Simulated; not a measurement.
# B_i (void) in Al2O3 (R-3c): charge-transition levels and formation energies

Wanted: the transition levels of a interstitial in Al2O3 (R-3c), from a cell of 80 host atoms with 1 B put in.

Main program and level: unnamed code; place-levels on PBEsol runs: charge-transition levels and formation energies with image-charge correction and potential alignment at the atomic sites; PAW set soft_1.

**What experiment says.**

For Al2O3, alpha (corundum) (high-purity reference sample), “Multi-petahertz electron interference in Cr:Al2O3 solid-state material” (2018, pmc:5906618) quotes earlier work: band gap (optical band gap of host from absorption) 8.7 eV [literature value quoted for a high-purity sample; optical absorption edge, temperature …].

### 1. The structure

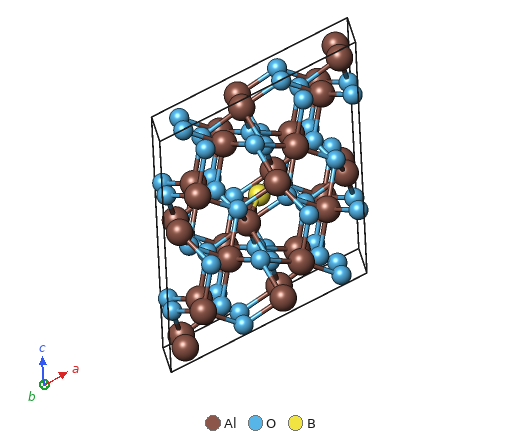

The starting structure, seen slightly off an axis (aluminium brown, oxygen blue, boron yellow). Bonds to atoms that aren't drawn are left out.

The cell holds 81 atoms: 32 Al, 48 O and 1 B. Its edges and angles: a = 10.278 Å, b = 10.278 Å, c = 10.278 Å, α = 55.3°, β = 55.3°, γ = 55.3°. It derives from Al2O3 (space group R-3c). Nearest the centre at fractional (0.495, 0.496, 0.009): B81 at 0.00 Å, Al63 at 1.93 Å, Al12 at 1.93 Å, O47 at 1.93 Å, O10 at 1.93 Å, O59 at 1.98 Å, O28 at 1.98 Å, O75 at 2.04 Å.

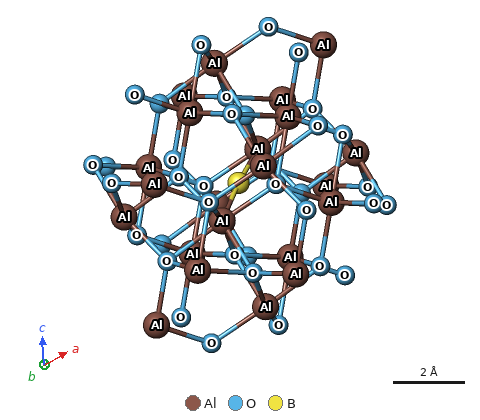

The atoms within 5 Å of the centre.

Structure file:

```xyz
81
Lattice="4.7733 2.7559 8.6752 -4.7733 2.7559 8.6752 0.0000 -5.5117 8.6752" Properties=species:S:1:pos:R:3 pbc="T T T"
Al    0.0000    0.0000    8.4317
Al    0.0000    0.0000   11.0876
Al    0.0000    0.0000    1.9253
Al    0.0000    0.0000    4.5811
O     0.9268   -1.3779    5.4220
O     1.6567    0.1137    7.5908
O    -1.6567   -0.1137    5.4220
O     0.7299    1.4916    5.4220
O    -0.7299   -1.4916    7.5908
O    -0.9268    1.3779    7.5908
Al    0.0000   -2.7559   12.7694
Al    0.0000   -2.7559   15.4252
Al    0.0000   -2.7559    6.2629
Al    0.0000   -2.7559    8.9188
O     0.9268   -4.1338    9.7597
O     1.6567   -2.6422   11.9285
O    -1.6567   -2.8696    9.7597
O     0.7299   -1.2642    9.7597
O    -0.7299   -4.2475   11.9285
O    -0.9268   -1.3779   11.9285
Al   -2.3867    1.3779   12.7694
Al   -2.3867    1.3779   15.4252
Al   -2.3867    1.3779    6.2629
Al   -2.3867    1.3779    8.9188
O    -1.4598    0.0000    9.7597
O    -0.7299    1.4916   11.9285
O    -4.0434    1.2642    9.7597
O    -1.6567    2.8696    9.7597
O    -3.1166   -0.1137   11.9285
O    -3.3135    2.7559   11.9285
Al   -2.3867   -1.3779   17.1070
Al   -2.3867   -1.3779   19.7628
Al   -2.3867   -1.3779   10.6005
Al   -2.3867   -1.3779   13.2564
O    -1.4598   -2.7559   14.0973
O    -0.7299   -1.2642   16.2661
O    -4.0434   -1.4916   14.0973
O    -1.6567    0.1137   14.0973
O    -3.1166   -2.8696   16.2661
O    -3.3135    0.0000   16.2661
Al    2.3867    1.3779   12.7694
Al    2.3867    1.3779   15.4252
Al    2.3867    1.3779    6.2629
Al    2.3867    1.3779    8.9188
O     3.3135    0.0000    9.7597
O     4.0434    1.4916   11.9285
O     0.7299    1.2642    9.7597
O     3.1166    2.8696    9.7597
O     1.6567   -0.1137   11.9285
O     1.4598    2.7559   11.9285
Al    2.3867   -1.3779   17.1070
Al    2.3867   -1.3779   19.7628
Al    2.3867   -1.3779   10.6005
Al    2.3867   -1.3779   13.2564
O     3.3135   -2.7559   14.0973
O     4.0434   -1.2642   16.2661
O     0.7299   -1.4916   14.0973
O     3.1166    0.1137   14.0973
O     1.6567   -2.8696   16.2661
O     1.4598    0.0000   16.2661
Al    0.0000    2.7559   17.1070
Al    0.0000    2.7559   19.7628
Al    0.0000    2.7559   10.6005
Al    0.0000    2.7559   13.2564
O     0.9268    1.3779   14.0973
O     1.6567    2.8696   16.2661
O    -1.6567    2.6422   14.0973
O     0.7299    4.2475   14.0973
O    -0.7299    1.2642   16.2661
O    -0.9268    4.1338   16.2661
Al    0.0000    0.0000   21.4446
Al    0.0000    0.0000   24.1004
Al    0.0000    0.0000   14.9382
Al    0.0000    0.0000   17.5940
O     0.9268   -1.3779   18.4349
O     1.6567    0.1137   20.6037
O    -1.6567   -0.1137   18.4349
O     0.7299    1.4916   18.4349
O    -0.7299   -1.4916   20.6037
O    -0.9268    1.3779   20.6037
B    -0.0052    2.6795    8.6753
```

Known beforehand: the electronic dielectric constant, (3.29, 3.29, 3.26), and the static one, (9.66, 9.66, 11.75), from a response run on this crystal (DFPT, PBEsol) at that run's own cell.

The cell's shortest repeat is 9.5 Å.

### 2. The runs of each charge state

Levels follow from differences of total energies between charge states, each relaxed by itself.

Each atom starts 0.05 Å or so off its site in a random direction. Forces are taken at one point at (¼, ¼, ¼). The cell holds 1 electron more than the neutral one, with a uniform background that keeps it neutral on the whole.

The sampling was tested on the host first: at the k-points planned (1x1x1 shifted 0.25 0.25 0.25) its energy lies 0.004 eV an atom from the dense-mesh value, under the bound of 0.02 eV set for this test; that bounds the host's error, not the defect's.

One of the inputs; charge, spin and start change from state to state.

Input file qm1.relax/input.yaml:

```yaml
crystal:
  lattice:
    - [2.38665266, 1.37793456, 4.33762254]
    - [-2.38665266, 1.37793456, 4.33762254]
    - [0.0, -2.75586912, 4.33762254]
  atoms:
    - { symbol: Al, position: [0.6479532, 0.6479532, 0.6479532] }
    - { symbol: Al, position: [0.8520468, 0.8520468, 0.8520468] }
    - { symbol: Al, position: [0.1479532, 0.1479532, 0.1479532] }
    - { symbol: Al, position: [0.3520468, 0.3520468, 0.3520468] }
    - { symbol: O, position: [0.44416831, 0.05583169, 0.75] }
    - { symbol: O, position: [0.94416831, 0.25, 0.55583169] }
    - { symbol: O, position: [0.05583169, 0.75, 0.44416831] }
    - { symbol: O, position: [0.75, 0.44416831, 0.05583169] }
    - { symbol: O, position: [0.25, 0.55583169, 0.94416831] }
    - { symbol: O, position: [0.55583169, 0.94416831, 0.25] }
  supercell: [2, 2, 2]
  defects:
    - { interstitial: { symbol: B, position: [0.494839, 0.495925, 0.009237] } }
total_charge: -1
basis:
  ecutwfc: 420
  xc_grid: 2
hamiltonian:
  xc: pbesol
  pseudopotentials: { kind: paw, paw: { folder: soft_1 }, xc_functional: pbe }
kpoints:
  mp_grid: { grid: [1, 1, 1], shift: [0.25, 0.25, 0.25] }
scf:
  occupations: { method: fixed }
  max_iter: 60
output:
  forces: true
  charged_corrections: { epsilon: [3.29, 3.29, 3.26], static_epsilon: [9.66, 9.66, 11.75] }
relax:
  f_tol: 0.02
  max_steps: 80
  random_displacement: { amplitude: 0.05, seed: 5882 }
checkpoint:
  write: "../qm1.relax.run"
  compress: false
  write_wavefunctions: true
  write_every: 100000
```

Command:

```console
> dft run input.yaml --threads 4 --pin off --max-ram 7536MiB --backend cpu --events-out ev --progress --plain --runs-dir out
```

The relaxed structure is kept and the sampling changed to a 2×2×2 shifted mesh.

The run of this state that the levels use, under PBEsol:

Input file qm1.point/input.yaml:

```yaml
crystal:
  checkpoint: "../qm1.relax.run"
  host: checkpoint
total_charge: -1
basis:
  ecutwfc: 420
  xc_grid: 2
hamiltonian:
  xc: pbesol
  pseudopotentials: { kind: paw, paw: { folder: soft_1 }, xc_functional: pbe }
kpoints:
  mp_grid: { grid: [2, 2, 2], shift: [0.5, 0.5, 0.5] }
scf:
  occupations: { method: fermi_dirac, width: 0.01 }
  max_iter: 60
output:
  forces: true
  eigenvalues: true
  charged_corrections:
    epsilon: [3.29, 3.29, 3.26]
    static_epsilon: [9.66, 9.66, 11.75]
    defect_position: [0.494839, 0.495925, 0.009237]
  eigenstates: { localisation: true }
  populations: true
  band_densities: [{ bands: [v1, v1] }, { bands: [c1, c1] }]
  write_density: true
  write_potential: true
  volumetric_format: npy
checkpoint:
  read: "../qm1.relax.run"
  write: "../qm1.point.run"
  compress: false
  write_wavefunctions: false
  write_every: 100000
```

Relaxations under PBEsol at one point at (¼, ¼, ¼); times on 4 threads of Arm Neoverse V1, shared host:

```tsv
charge	moment (μB)	occupations	outcome	steps	largest displacement against the far atoms (Å)	time
−1	0	fixed	converged	33	1.52	4.2 min
0	1	fixed	converged	18	0.77	5.4 min
+1	0	fixed	converged	14	0.73	1.9 min
+2	1	fixed	converged	12	0.64	3 min
```

Single points under PBEsol at a 2×2×2 shifted mesh; times on 4 threads of Arm Neoverse V1, shared host:

```tsv
charge	moment (μB)	occupations	outcome	time
−1	0	fermi-dirac	converged	68 s
0	1	fermi-dirac	converged	2.3 min
+1	0	fermi-dirac	converged	69 s
+2	1	fermi-dirac	converged	2.6 min
```

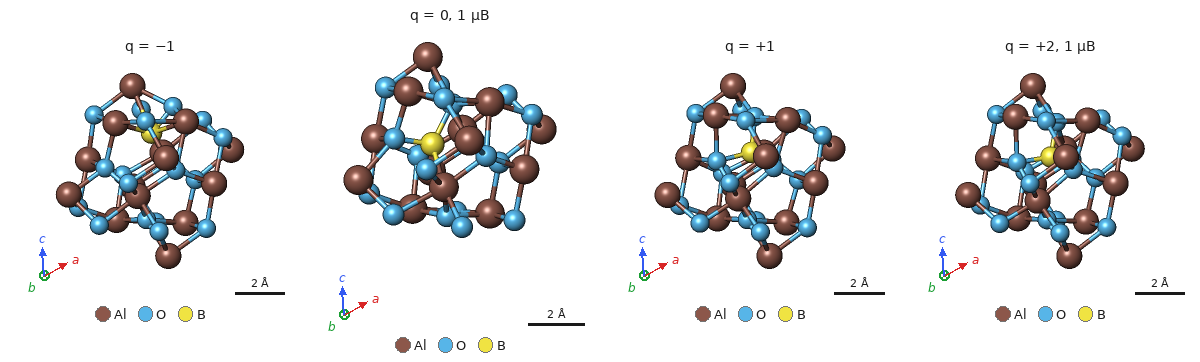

The structures near the centre after relaxation with PBEsol, by charge.

Distances (Å) from B81 to the nearest atoms after relaxation with PBEsol:

```tsv
charge	moment (μB)	1.	2.	3.	4.	5.	6.
−1	0	O 1.40	Al 1.94	Al 2.02	Al 2.16	Al 2.28	O 2.48
0	1	O 1.46	O 1.61	Al 1.95	Al 2.26	Al 2.30	Al 2.40
+1	0	O 1.47	O 1.57	O 1.61	Al 1.98	Al 2.36	Al 2.37
+2	1	O 1.46	O 1.48	O 1.50	Al 2.20	Al 2.26	Al 2.37
```

### 3. Levels against the band edges, PBEsol

A charged cell interacts with its images and the background, and its potential has another zero than the host's. place-levels removes the first by a point-charge model, screened by the static dielectric constant since the ions have relaxed around the charge, and the second by comparing potentials at atoms far from the defect.

The host is a run of the defect-free crystal in the same cutoffs, grids and k-points, so that basis and sampling errors cancel in part in the differences. The host is run in a cell of 10 atoms on a matching mesh. Its band edges are searched through the zone by a band path, so the gap is smaller than, or equal to, that on the mesh. Chemical potentials are energies per atom of B (alpha-rhombohedral (B12)), run with the same functional and cutoff.

Input file levels.point.yaml:

```yaml
host:
  run: host.point.run
states: [qm1.point.run, q0_M1.point.run, qp1.point.run, qp2_M1.point.run]
geometry_from:
  qm1.point.run: qm1.relax.run
  q0_M1.point.run: q0_M1.relax.run
  qp1.point.run: qp1.relax.run
  qp2_M1.point.run: qp2_M1.relax.run
  host.point.run: host.relax.run
chemical_potentials:
  B:
    energy: -152.669504
    dataset: <sha256 of the dataset>
epsilon: [3.29, 3.29, 3.26]
static_epsilon: [9.66, 9.66, 11.75]
vertical:
  - { from: qm1.point.run, to: qm1.point_neutral.run }
  - { from: qp1.point.run, to: qp1.point_neutral.run }
  - { from: qp2_M1.point.run, to: qp2_M1.point_neutral.run }
```

Command:

```console
> dft place-levels levels.point.yaml -- --threads 4 --pin off --max-ram 7536MiB
```

Numbers of over 12 decimals in the logs are rounded to 6 here.

Log:

```text
[... repeated set-up lines and file paths are left out, and long positions are rounded to six places ...]
(+2/+1) 3.401 eV above the valence edge, 2.637 eV under the conduction edge
(+1/0) 5.724 eV above the valence edge, 0.314 eV under the conduction edge; not on the lower envelope
(0/-1) 4.257 eV above the valence edge, 1.781 eV under the conduction edge; not on the lower envelope
(+1/-1) 4.991 eV above the valence edge, 1.047 eV under the conduction edge: charges between them are lowest nowhere
formation energy of charge +2: -0.267 eV with the Fermi level at the valence edge
formation energy of charge +1: +3.134 eV with the Fermi level at the valence edge
formation energy of charge 0: +8.859 eV with the Fermi level at the valence edge
formation energy of charge -1: +13.116 eV with the Fermi level at the valence edge
vertical -1 to 0: no energy, since no alignment is typed
  the change from vertical[0].from (qm1.point.run) to vertical[0].to (qm1.point_neutral.run): by its potential at epsilon [3.29, 3.29, 3.26] it stands at 0.522 0.397 0.198, with an rms radius of about 1.6 Å (0.8 1.0 0.9 Å across the planes of the cell's [...]
vertical +1 to 0: no energy, since no alignment is typed
  the change from vertical[1].from (qp1.point.run) to vertical[1].to (qp1.point_neutral.run): by its potential at epsilon [3.29, 3.29, 3.26] it stands at 0.035 0.468 0.095, with an rms radius of about 4.7 Å (2.8 2.8 2.5 Å across the planes of the cell's [...]
vertical +2 to 0: no energy, since no alignment is typed
  the change from vertical[2].from (qp2_M1.point.run) to vertical[2].to (qp2_M1.point_neutral.run): by its potential at epsilon [3.29, 3.29, 3.26] it stands at 0.506 0.479 0.055, with an rms radius of about 3.3 Å (2.0 1.9 1.8 Å across the planes of the cell's [...]
  edges by pbesol, gap 6.038 eV; the host is sampled to repeats of 19.09 Å
  the defect's cells are sampled to repeats of 19.09 Å, like sampling
  charge +2: -43999.1103 eV with its correction of +1.091 eV, at epsilon [9.66, 9.66, 11.75], aligned at sites: +0.0881 eV, mean over 28 atomic sites at or beyond 4.77 Å from the defect at [0.4948, 0.4959, 0.0092], with +0.000000 for the charge's moments and [...]
  charge +1: -43988.2039 eV with its correction of +0.327 eV, at epsilon [9.66, 9.66, 11.75], aligned at sites: +0.0977 eV, mean over 28 atomic sites at or beyond 4.77 Å from the defect at [0.4948, 0.4959, 0.0092], with +0.000000 for the charge's moments and [...]
  charge 0: +0.000 eV for its dipole among its images, +0.000 omitted
  charge -1: -43963.2114 eV with its correction of +0.055 eV, at epsilon [9.66, 9.66, 11.75], aligned at sites: +0.1743 eV, mean over 28 atomic sites at or beyond 4.77 Å from the defect at [0.4948, 0.4959, 0.0092], with +0.006862 for the charge's moments and [...]
  of states[3] (qp2_M1.point.run): it parts from the run at its places by a charge that spreads by about 2 Å along one vector (1.4 Å or more is wide), by its potential at epsilon [3.29, 3.29, 3.26], taken for that of held ions (one typed too small widens it), [...]
  of states[2] (qp1.point.run): it parts from the run at its places by a charge that spreads by about 2.8 Å along one vector (1.4 Å or more is wide), by its potential at epsilon [3.29, 3.29, 3.26], taken for that of held ions (one typed too small widens it), [...]
  of states[1] (q0_M1.point.run): its displacements don't fall off away from the defect: farther atoms stand 0.032 Å off the host's places. [...]
  of states[0] (qm1.point.run): its alignment with the host at atomic sites is doubtful: the mean over the far sites moves by -0.0674 eV from their farther parts to their nearer, more than 0.05 eV. [...]
  of vertical[0].from (qm1.point.run): its displacements don't fall off away from the defect: farther atoms stand 0.039 Å off the host's places. [...]
  of vertical[0].to (qm1.point_neutral.run): its displacements don't fall off away from the defect: farther atoms stand 0.039 Å off the host's places. [...]
  of vertical[1].from (qp1.point.run): its displacements don't fall off away from the defect: farther atoms stand 0.037 Å off the host's places. [...]
  of vertical[1].to (qp1.point_neutral.run): its displacements don't fall off away from the defect: farther atoms stand 0.037 Å off the host's places. [...]
  of vertical[2].from (qp2_M1.point.run): its displacements don't fall off away from the defect: farther atoms stand 0.03 Å off the host's places. [...]
  of vertical[2].to (qp2_M1.point_neutral.run): its displacements don't fall off away from the defect: farther atoms stand 0.03 Å off the host's places. [...]
```

Wall time 0.5 s (4 threads of Arm Neoverse V1, shared host).

(Continued in part 2 of 2.)

[Logs are printed without paths, hosts, clocks, repeated set-up lines and the standing remarks that a program may print on its own settings, such as how far it seeks lower states.]

[Hosts, paths, dates, database ids (printed as entryN), source tags and the programs' standing remarks are cut or masked in the printed files.]

[Where a table of states has a column of steps, it counts the stored structures, which are thinned; the runs took as many ionic steps or more.]

[A defect's name tells the site on which it was built; relaxed atoms can leave that site.]

[For some hosts the program warned that the k-mesh of the response run may be too coarse for force constants and the static dielectric constant; such warnings are not shown here.]
